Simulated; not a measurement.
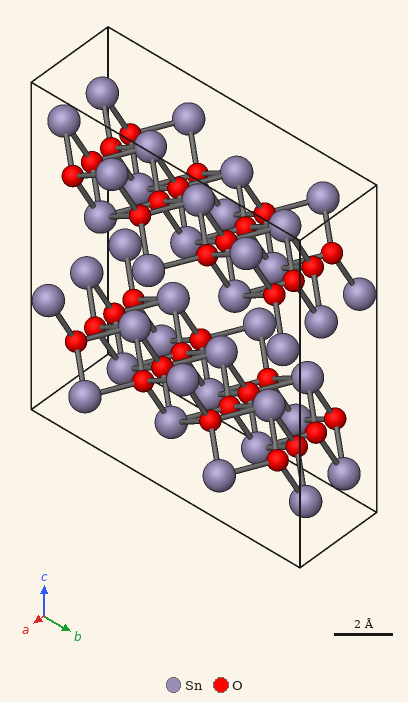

Figure 1. The input geometry (ball-and-stick view of the cell of the calculation, seen slightly off an axis). An atom can appear more than once, as a periodic image. Near neighbours in the periodic cell (some may lie outside the picture): Sn has 4 O at 2.25 to 2.26 Å; O has 4 Sn at 2.25 to 2.26 Å.

## Single-point calculation, with input and output: SnO

- system: SnO (Cmce, 64 atoms in the cell)
- method: DFT PBE, scalar-relativistic, plane waves, PAW, no spin polarisation

The structure derives from a Materials Project entry.

Log:
```
Warning: the atoms were moved onto the symmetric positions of the space group found under crystal.symmetry.tolerance 1.0e-5 (fractional; no operation is sought that the atoms, as they stand in a round, miss by more than twice it, and no atom is moved by as much as it), and the run uses the moved positions. Before a round's move an operation carried an atom to 2.05e-5 Å from where it should land, the largest such distance. Atom 1 (counting from 0) moved farthest, by 1.22e-5 Å; the longest move in fractions of the cell, of whichever atom, is 0.11 of the tolerance, in 1 round. To run the atoms as typed, lower crystal.symmetry.tolerance until the operations that they miss are no longer found, or set crystal.symmetry.detect: false (a key that needs symmetry detection or time reversal refuses this as the deck is read). The positions used, in the order of the run's atom list: position: [0.0, 0.30020218750000005, 0.863858125]; position: [0.0, 0.8002021875, 0.863858125]; position: [0.75, 0.05020218750000003, 0.863858125]; position: [0.75, 0.5502021875, 0.863858125]; position: [0.5, 0.8002021875, 0.863858125]; position: [0.5, 0.30020218750000005, 0.863858125]; position: [0.25, 0.5502021875, 0.863858125]; position: [0.25, 0.05020218750000003, 0.863858125]; position: [0.0, 0.19979781250000003, 0.136141875]; position: [0.0, 0.6997978125000001, 0.136141875]; position: [0.75, 0.9497978125000001, 0.136141875]; position: [0.75, 0.44979781250000006, 0.136141875]; position: [0.5, 0.6997978125000001, 0.136141875]; position: [0.5, 0.19979781250000003, 0.136141875]; position: [0.25, 0.44979781250000006, 0.136141875]; position: [0.25, 0.9497978125000001, 0.136141875]; position: [0.0, 0.06365593750000001, 0.363858125]; position: [0.0, 0.5636559375000001, 0.363858125]; position: [0.75, 0.8136559375000001, 0.363858125]; position: [0.75, 0.31365593750000004, 0.363858125]; position: [0.5, 0.5636559375000001, 0.363858125]; position: [0.5, 0.06365593750000001, 0.363858125]; position: [0.25, 0.31365593750000004, 0.363858125]; position: [0.25, 0.8136559375000001, 0.363858125]; position: [0.0, 0.4363440625, 0.636141875]; position: [0.0, 0.9363440625, 0.636141875]; position: [0.75, 0.18634406250000005, 0.636141875]; position: [0.75, 0.6863440625, 0.636141875]; position: [0.5, 0.9363440625, 0.636141875]; position: [0.5, 0.4363440625, 0.636141875]; position: [0.25, 0.6863440625, 0.636141875]; position: [0.25, 0.18634406250000005, 0.636141875]; position: [0.875, 0.13097199999999998, 0.25]; position: [0.875, 0.630972, 0.25]; position: [0.625, 0.880972, 0.25]; position: [0.625, 0.380972, 0.25]; position: [0.375, 0.630972, 0.25]; position: [0.375, 0.13097199999999998, 0.25]; position: [0.125, 0.380972, 0.25]; position: [0.125, 0.880972, 0.25]; position: [0.875, 0.11902800000000006, 0.75]; position: [0.875, 0.619028, 0.75]; position: [0.625, 0.869028, 0.75]; position: [0.625, 0.3690280000000001, 0.75]; position: [0.375, 0.619028, 0.75]; position: [0.375, 0.11902800000000006, 0.75]; position: [0.125, 0.3690280000000001, 0.75]; position: [0.125, 0.869028, 0.75]; position: [0.875, 0.3690280000000001, 0.75]; position: [0.875, 0.869028, 0.75]; position: [0.625, 0.11902800000000006, 0.75]; position: [0.625, 0.619028, 0.75]; position: [0.375, 0.869028, 0.75]; position: [0.375, 0.3690280000000001, 0.75]; position: [0.125, 0.619028, 0.75]; position: [0.125, 0.11902800000000006, 0.75]; position: [0.875, 0.880972, 0.25]; position: [0.875, 0.380972, 0.25]; position: [0.625, 0.630972, 0.25]; position: [0.625, 0.13097199999999998, 0.25]; position: [0.375, 0.380972, 0.25]; position: [0.375, 0.880972, 0.25]; position: [0.125, 0.13097199999999998, 0.25]; position: [0.125, 0.630972, 0.25];
Engine: dft, aarch64-unknown-linux-gnu
Pseudopotentials: kind: paw
Pseudopotential: Sn, paw, valence charge 14, recommended cutoff 420 eV (normal), Sn.paw
Pseudopotential: O, paw, valence charge 6, recommended cutoff 420 eV (normal), O.paw
Functional definition: PBE
  parameter kappa = 0.804
  parameter beta = 0.06672455060314922
  exchange = pbe_x(kappa = kappa, mu = beta*pi^2/3)
  correlation = pbe_c(beta = beta)
Crystal: 64 atoms, lattice volume = 1225.508 Å³
Basis set: ecut = 420 eV, 23981 PW (Γ), exchange–correlation on 150×150×160 points (8 copies of the dense FFT grid, shifted against one another)
Bands: 384, of which v1, the nominal top of the filled ones, is band 320 counted from 1 (319 counted from 0)
Symmetry: 64 space group operations
Space group: Cmce (ITA 64), of the structure as read, at distance tolerance 1.1e-4 Å
k-points: 1
Non-local potential: Sn, projectors of the file, l = 0: 2, l = 1: 2, l = 2: 2, l = 3: 2
Non-local potential: O, projectors of the file, l = 0: 2, l = 1: 2, l = 2: 1
PAW form: soft (Blöchl's): semilocal exchange-correlation on the pseudo side does not see the compensation charge
PAW one-centre angular grid: Sn, 590 points (default); XC on 64 Gauss nodes
PAW one-centre angular grid: O, 110 points (default); XC on 64 Gauss nodes
Initial density: superposition of atomic densities (neutral atoms: chi_scale 0, normalization atom), corrected by the library's trained network
Initial wavefunctions: pseudopotential atomic-orbital guess
Functional: x = pbe(κ = 0.804, μ = 0.2195149727645171), c = pbe(β = 0.06672455060314922)
SCF iter   1: F=—  HF=-210933.499368 eV  |F-HF|=—  |Δ(HF+E_count)|=         —  Δρ=1.98e-3  dr2=6.24e-2  ethr=1.77e-3  ⟨swp⟩=6.0  Hψ=1628  notcnv=0  defer=5
preconditioner: auto → Resta (q_TF=auto, 2.448 Å⁻¹)  ε∞=3.3  [insulator: Δε(μ)=0.541 eV  Ē_g=17.846 eV  σ=0.050 eV  W_gap=1.00  n_scr=306 (ndim 8)  ℏωp=26.8 eV  f_vac=0.036  D(μ)=0.00/eV (n_scr^D=0)  ε∞_Penn≈3.3]
SCF iter   2: F=—  HF=-210933.499541 eV  |F-HF|=—  |Δ(HF+E_count)|=   1.72e-4  Δρ=1.37e-3  dr2=1.06e-2  ethr=9.76e-6  ⟨swp⟩=2.0  Hψ=577  notcnv=0  defer=48
SCF iter   3: F=—  HF=-210933.503844 eV  |F-HF|=—  |Δ(HF+E_count)|=   4.30e-3  Δρ=5.78e-4  dr2=3.52e-3  ethr=1.66e-6  ⟨swp⟩=2.0  Hψ=454  notcnv=0  defer=35
automatic band count: iteration 3 solves 371 bands in place of 384: the levels show a gap, and the empty bands left out lie too high to hold charge; the band table lists the bands solved (type scf.n_extra_bands for more)
SCF iter   4: F=—  HF=-210933.506861 eV  |F-HF|=—  |Δ(HF+E_count)|=   3.02e-3  Δρ=9.41e-5  dr2=1.02e-4  ethr=5.51e-7  ⟨swp⟩=2.0  Hψ=454  notcnv=0  defer=35
SCF iter   5: F=—  HF=-210933.506640 eV  |F-HF|=—  |Δ(HF+E_count)|=   2.22e-4  Δρ=2.93e-5  dr2=1.01e-5  ethr=1.60e-8  ⟨swp⟩=2.0  Hψ=500  notcnv=0  defer=35
SCF iter   6: F=—  HF=-210933.507057 eV  |F-HF|=—  |Δ(HF+E_count)|=   4.17e-4  Δρ=6.53e-6  dr2=4.78e-7  ethr=1.57e-9  ⟨swp⟩=2.0  Hψ=552  notcnv=0  defer=35
SCF iter   7: F=-210933.507057 eV  HF=-210933.507057 eV  |F-HF|=2.14e-8  |Δ(HF+E_count)|=   7.10e-7  Δρ=1.50e-6  dr2=3.39e-8  ethr=1.56e-11  ⟨swp⟩=11.0  Hψ=1680  notcnv=0
SCF 1 converged in 7 iterations: F = -210933.507057 eV  dr2 = 3.39e-8
  greatest PAW one-centre occupation: 0.993 electrons in one spin orbital (limit 2), on the Sn atom at site 7 (counted from 0), in its partial waves of l = 2
SCF converged after 7 iterations
Free energy (F): -210933.507057 eV
Harris-Foulkes:  -210933.507057 eV  (|F-HF|=2.14e-8)
Internal energy: -210933.507057 eV  (E = F + TS)
E sigma→0 (E₀):  -210933.507057 eV
Fermi energy:    8.873670 eV
--- Per-component energies (eV) ---
  E_band       = -3630.009537
  E_kinetic    = 11545.249820
  E_local      = -46891.886678  (includes V_loc(G=0)·N_el)
  E_nonlocal   = 507.768625
  E_hartree    = 24883.022884
  E_xc         = -14599.086359
  E_vxc        = -6076.254828  (∫ρ·V_xc dr)
  E_paw        = -137403.797804  (= ΣΔE_a)
  E_vpaw       = -12481.019324  (= ΣTr[D̂ρ^β])
  E_aug_tail   = 0.076411  (compensation charges beyond the density's cutoff)
  E_ewald      = -48974.853957
  E_smearing   = -0.000000  (= −TS)
  E_closure    = -0.000000  (closes the sum)
  Σ components = -210933.507057   (vs F -210933.507057, Δ=0.00e0)
--- Forces (eV/Å), atoms counted from 1 ---
  atom   1  Sn    -0.00000000    -0.03797188    -0.16503600
  atom   2  Sn    -0.00000000    -0.03797188    -0.16503600
  atom   3  Sn     0.00000000    -0.03797188    -0.16503600
  atom   4  Sn    -0.00000000    -0.03797188    -0.16503600
  atom   5  Sn    -0.00000000    -0.03797188    -0.16503600
  atom   6  Sn    -0.00000000    -0.03797188    -0.16503600
  atom   7  Sn     0.00000000    -0.03797188    -0.16503600
  atom   8  Sn     0.00000000    -0.03797188    -0.16503600
  atom   9  Sn     0.00000000     0.03797188     0.16503600
  atom  10  Sn     0.00000000     0.03797188     0.16503600
  atom  11  Sn     0.00000000     0.03797188     0.16503600
  atom  12  Sn    -0.00000000     0.03797188     0.16503600
  atom  13  Sn    -0.00000000     0.03797188     0.16503600
  atom  14  Sn     0.00000000     0.03797188     0.16503600
  atom  15  Sn     0.00000000     0.03797188     0.16503600
  atom  16  Sn     0.00000000     0.03797188     0.16503600
  atom  17  Sn    -0.00000000     0.03797188    -0.16503600
  atom  18  Sn     0.00000000     0.03797188    -0.16503600
  atom  19  Sn    -0.00000000     0.03797188    -0.16503600
  atom  20  Sn    -0.00000000     0.03797188    -0.16503600
  atom  21  Sn    -0.00000000     0.03797188    -0.16503600
  atom  22  Sn    -0.00000000     0.03797188    -0.16503600
  atom  23  Sn    -0.00000000     0.03797188    -0.16503600
  atom  24  Sn    -0.00000000     0.03797188    -0.16503600
  atom  25  Sn     0.00000000    -0.03797188     0.16503600
  atom  26  Sn     0.00000000    -0.03797188     0.16503600
  atom  27  Sn     0.00000000    -0.03797188     0.16503600
  atom  28  Sn    -0.00000000    -0.03797188     0.16503600
  atom  29  Sn     0.00000000    -0.03797188     0.16503600
  atom  30  Sn     0.00000000    -0.03797188     0.16503600
  atom  31  Sn     0.00000000    -0.03797188     0.16503600
  atom  32  Sn     0.00000000    -0.03797188     0.16503600
  atom  33  O     -0.00000000    -0.00170524    -0.00000000
  atom  34  O     -0.00000000    -0.00170524    -0.00000000
  atom  35  O      0.00000000    -0.00170524    -0.00000000
  atom  36  O      0.00000000    -0.00170524    -0.00000000
  atom  37  O      0.00000000    -0.00170524     0.00000000
  atom  38  O      0.00000000    -0.00170524     0.00000000
  atom  39  O      0.00000000    -0.00170524     0.00000000
  atom  40  O      0.00000000    -0.00170524     0.00000000
  atom  41  O     -0.00000000     0.00170524    -0.00000000
  atom  42  O     -0.00000000     0.00170524     0.00000000
  atom  43  O      0.00000000     0.00170524    -0.00000000
  atom  44  O      0.00000000     0.00170524    -0.00000000
  atom  45  O      0.00000000     0.00170524     0.00000000
  atom  46  O      0.00000000     0.00170524    -0.00000000
  atom  47  O      0.00000000     0.00170524     0.00000000
  atom  48  O      0.00000000     0.00170524    -0.00000000
  atom  49  O      0.00000000     0.00170524    -0.00000000
  atom  50  O      0.00000000     0.00170524    -0.00000000
  atom  51  O      0.00000000     0.00170524    -0.00000000
  atom  52  O      0.00000000     0.00170524    -0.00000000
  atom  53  O     -0.00000000     0.00170524    -0.00000000
  atom  54  O     -0.00000000     0.00170524    -0.00000000
  atom  55  O      0.00000000     0.00170524     0.00000000
  atom  56  O      0.00000000     0.00170524    -0.00000000
  atom  57  O     -0.00000000    -0.00170524     0.00000000
  atom  58  O     -0.00000000    -0.00170524    -0.00000000
  atom  59  O     -0.00000000    -0.00170524     0.00000000
  atom  60  O     -0.00000000    -0.00170524    -0.00000000
  atom  61  O     -0.00000000    -0.00170524    -0.00000000
  atom  62  O     -0.00000000    -0.00170524    -0.00000000
  atom  63  O     -0.00000000    -0.00170524    -0.00000000
  atom  64  O     -0.00000000    -0.00170524    -0.00000000
  max |Σ_I F_I| component: 2.50e-16 eV/Å
--- Band table (eV) ---
  k-point 0: bands = ["-13.1119", "-13.1036", "-13.0645", "-13.0645", "-13.0626", "-13.0626", "-13.0626", "-13.0626", "-13.0590", "-13.0590", ... 161 levels left out ..., "-9.7067", "-9.7067", "-9.7067", "-9.7064", "-9.7064", "-9.7064", "-9.7064", "-9.4970", "-9.4961", "-9.4753", "-9.4744", "-9.0897", "-9.0897", "-9.0850", "-9.0850", "-9.0850", "-9.0850", "-9.0813", "-9.0813", "-8.6538", "-8.6536", "0.0634", "0.0657", "0.0931", "0.1403", "0.1435", "0.4330", "0.4330", "0.5689",
      "0.5689", "0.5689", "0.5689", "0.7162", "0.7162", "1.2614", "1.4282", "1.4282", "1.4282", "1.4282", "1.5054", "1.5054", "1.5054", "1.5054", "1.7006", "1.7006", "1.8478", "1.8478", "1.8478", "1.8478", "2.0748", "2.0748", "2.4255", "2.4276", "2.4276", "2.7332", "2.7332", "2.7332", "2.7332", "2.8709", "2.8730", "2.9437", "2.9455", "3.0455", "3.0455", "3.5848", "3.5855", "3.8228", "3.8228", "3.8228",
      "3.8228", "3.8315", "3.8315", "3.8315", "3.8315", "3.9014", "3.9057", "4.2281", "4.2281", "4.2281", "4.2281", "4.2333", "4.2333", "4.2333", "4.2333", "4.3591", "4.3591", "4.3658", "4.3658", "4.3661", "4.3661", "4.3661", "4.3661", "4.4567", "4.4567", "4.5125", "4.5125", "4.5125", "4.5125", "4.5753", "4.5753", "4.9821", "4.9821", "5.1485", "5.4554", "5.5014", "5.6956", "5.6956", "5.6956", "5.6956",
      "5.7849", "5.7877", "5.7993", "5.8015", "6.1736", "6.1736", "6.1757", "6.1757", "6.1757", "6.1757", "6.1759", "6.1759", "6.2442", "6.2749", "6.4382", "6.4383", "6.4384", "6.4387", "6.6004", "6.6004", "6.6004", "6.6004", "6.6650", "6.7857", "6.7857", "6.7928", "6.7928", "6.7928", "6.7928", "6.8195", "6.8195", "6.8246", "6.8519", "7.6017", "7.6017", "7.6017", "7.6017", "7.9974", "7.9974", "8.6127",
      "9.1347", "9.1557", "10.3974", "10.3974", "10.4024", "10.5269", "10.8898", "10.8898", "10.9933", "10.9933", "10.9933", "10.9933", "11.2054", "11.2054", "11.2054", "11.2054", "11.2193", "11.2352", "11.2371", "11.2371", "11.2371", "11.2371", "11.4128", "11.4128", "11.4128", "11.4128", "11.4421", "11.4421", "11.7587", "11.7587", "11.9514", "11.9523", "12.2063", "12.2063", "12.2333", "12.2333", "12.2333", "12.2333", "12.2395", "12.2915",
      "12.3691", "12.6507", "12.7740", "12.7740", "12.9888", "12.9888", "13.1576", "13.2175", "13.5348", "13.5405", "13.9199"]
```

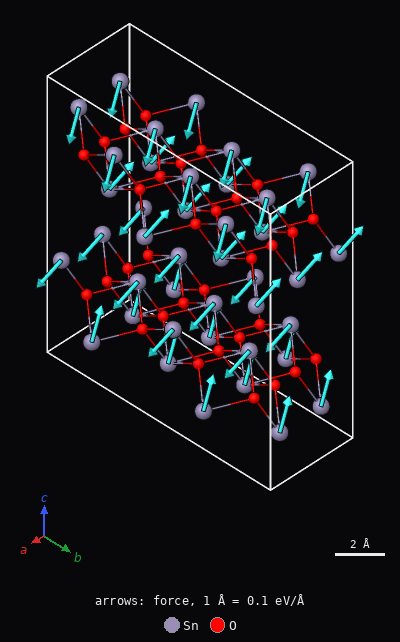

Figure 2. Forces on the atoms as teal arrows (ball-and-stick view of the cell of the calculation, seen slightly off an axis); the smallest are left out. The largest act on all 32 Sn atoms (0.17 eV/Å). Atoms are counted from 1 in the order of the input and aren't labelled in the picture. 

The run was set up as follows.

The input:
```yaml
crystal:
  lattice:
    - [-10.947648, 0.0, 0.0]
    - [0.0, -10.951184, 0.0]
    - [0.0, 5.475592, 10.22196]
  atoms:
    - { symbol: Sn, position: [0.0, 0.300202, 0.863858] }
    - { symbol: Sn, position: [0.0, 0.800202, 0.863857] }
    - { symbol: Sn, position: [0.75, 0.050202, 0.863858] }
    - { symbol: Sn, position: [0.75, 0.550202, 0.863858] }
    - { symbol: Sn, position: [0.5, 0.800202, 0.863858] }
    - { symbol: Sn, position: [0.5, 0.300202, 0.863858] }
    - { symbol: Sn, position: [0.25, 0.550202, 0.863857] }
    - { symbol: Sn, position: [0.25, 0.050202, 0.863858] }
    - { symbol: Sn, position: [0.0, 0.199797, 0.136141] }
    - { symbol: Sn, position: [0.0, 0.699798, 0.136142] }
    - { symbol: Sn, position: [0.75, 0.949798, 0.136142] }
    - { symbol: Sn, position: [0.75, 0.449798, 0.136142] }
    - { symbol: Sn, position: [0.5, 0.699798, 0.136142] }
    - { symbol: Sn, position: [0.5, 0.199798, 0.136142] }
    - { symbol: Sn, position: [0.25, 0.449797, 0.136141] }
    - { symbol: Sn, position: [0.25, 0.949798, 0.136142] }
    - { symbol: Sn, position: [0.0, 0.063656, 0.363859] }
    - { symbol: Sn, position: [0.0, 0.563656, 0.363858] }
    - { symbol: Sn, position: [0.75, 0.813656, 0.363858] }
    - { symbol: Sn, position: [0.75, 0.313656, 0.363859] }
    - { symbol: Sn, position: [0.5, 0.563656, 0.363859] }
    - { symbol: Sn, position: [0.5, 0.063656, 0.363858] }
    - { symbol: Sn, position: [0.25, 0.313656, 0.363858] }
    - { symbol: Sn, position: [0.25, 0.813656, 0.363859] }
    - { symbol: Sn, position: [0.0, 0.436344, 0.636142] }
    - { symbol: Sn, position: [0.0, 0.936344, 0.636142] }
    - { symbol: Sn, position: [0.75, 0.186344, 0.636142] }
    - { symbol: Sn, position: [0.75, 0.686344, 0.636142] }
    - { symbol: Sn, position: [0.5, 0.936344, 0.636142] }
    - { symbol: Sn, position: [0.5, 0.436344, 0.636142] }
    - { symbol: Sn, position: [0.25, 0.686344, 0.636142] }
    - { symbol: Sn, position: [0.25, 0.186344, 0.636142] }
    - { symbol: O, position: [0.875, 0.130972, 0.25] }
    - { symbol: O, position: [0.875, 0.630972, 0.25] }
    - { symbol: O, position: [0.625, 0.880972, 0.25] }
    - { symbol: O, position: [0.625, 0.380972, 0.25] }
    - { symbol: O, position: [0.375, 0.630972, 0.25] }
    - { symbol: O, position: [0.375, 0.130972, 0.25] }
    - { symbol: O, position: [0.125, 0.380972, 0.25] }
    - { symbol: O, position: [0.125, 0.880972, 0.25] }
    - { symbol: O, position: [0.875, 0.119028, 0.75] }
    - { symbol: O, position: [0.875, 0.619028, 0.75] }
    - { symbol: O, position: [0.625, 0.869028, 0.75] }
    - { symbol: O, position: [0.625, 0.369028, 0.75] }
    - { symbol: O, position: [0.375, 0.619028, 0.75] }
    - { symbol: O, position: [0.375, 0.119028, 0.75] }
    - { symbol: O, position: [0.125, 0.369028, 0.75] }
    - { symbol: O, position: [0.125, 0.869028, 0.75] }
    - { symbol: O, position: [0.875, 0.369028, 0.75] }
    - { symbol: O, position: [0.875, 0.869028, 0.75] }
    - { symbol: O, position: [0.625, 0.119028, 0.75] }
    - { symbol: O, position: [0.625, 0.619028, 0.75] }
    - { symbol: O, position: [0.375, 0.869028, 0.75] }
    - { symbol: O, position: [0.375, 0.369028, 0.75] }
    - { symbol: O, position: [0.125, 0.619028, 0.75] }
    - { symbol: O, position: [0.125, 0.119028, 0.75] }
    - { symbol: O, position: [0.875, 0.880972, 0.25] }
    - { symbol: O, position: [0.875, 0.380972, 0.25] }
    - { symbol: O, position: [0.625, 0.630972, 0.25] }
    - { symbol: O, position: [0.625, 0.130972, 0.25] }
    - { symbol: O, position: [0.375, 0.380972, 0.25] }
    - { symbol: O, position: [0.375, 0.880972, 0.25] }
    - { symbol: O, position: [0.125, 0.130972, 0.25] }
    - { symbol: O, position: [0.125, 0.630972, 0.25] }
basis:
  ecutwfc: 420
  fft_grid_basis: typed
kpoints:
  mp_grid: { grid: [1, 1, 1] }
hamiltonian:
  xc: pbe
  pseudopotentials: { kind: paw }
scf:
  occupations: { method: gaussian, width: 0.05 }
output:
  forces: true
  stress: false
  eigenvalues: true
  bader: false
  write_density: true
  volumetric_format: npy
```

Launched with:
```bash
dft run input.yaml --threads 8 --pin off --max-ram 16384MiB --backend cpu --events-out ev --progress --plain --runs-dir out
```

Summary:

- outcome: converged
- space group (tolerance 0.01 Å): Cmce (64)
- electrons treated: 640
- free energy: −210933.5071 eV
- Fermi energy: 8.874 eV
- gap on the k-point mesh: 0.52 eV
- largest force (length of the vector): 0.169 eV/Å
- hardware: 8 threads of Arm Neoverse V1, 24 GiB of memory available, shared host
- wall time: 6.6 s (CPU time 44 s)
- peak memory: 1.6 GiB

Warnings of the run: the structure was made exactly symmetric. So coarse a mesh can miss the band edges, so the true gap of this method can be much smaller, or zero. The k-point mesh is coarse for a cell of this size, so the results may not be converged.
